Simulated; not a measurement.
# CsPbCl₃: states at the band edges and the Seebeck coefficient

CsPbCl₃ in the cubic space group Pm3̄m; a = 5.605 Å. The bands were computed in the unnamed code with PBEsol and spin–orbit coupling on 8 × 8 × 8 k-points. The curves assume rigid bands and one relaxation time τ for all carriers. The run uses the measured cell.

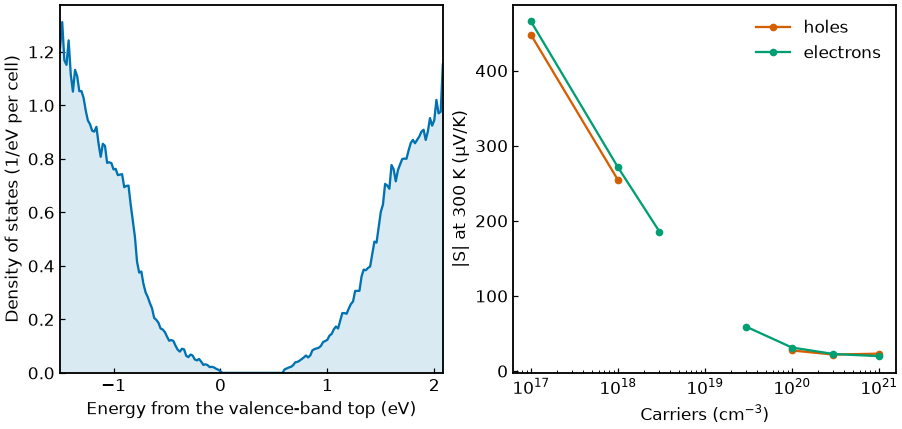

The computed gap is 0.58 eV; gaps from PBEsol are as a rule too small. Within 0.3 eV of the edges of the gap the cell has 0.011 states below and 0.013 above, both spins counted. At 10²⁰ cm⁻³ |S| is 27 µV/K for holes and 31 µV/K for electrons. Points that the mesh of k-points doesn't resolve are missing.

Wall times in the study that this comes from, which may hold more runs than are used here (unnamed code, CsPbCl3, 5 atoms, cutoff 420 eV), all on 4 threads of Arm Neoverse N1, shared host:

| run | level | k-mesh | dense mesh | wall time |
| --- | --- | --- | --- | --- |
| SCF | PBEsol | 4×4×4 | – | 1.7 s |
| SCF | PBEsol | 6×6×6 | – | 3.9 s |
| SCF | PBEsol, spin-orbit | 6×6×6 | – | 22 s |
| SCF, dense-mesh levels and bands, from a saved state | PBEsol, spin-orbit | 6×6×6 | 8×8×8 | 1.9 min |
| SCF and states at listed k-points, from a saved state | PBEsol, spin-orbit | 6×6×6 | – | 3 min |
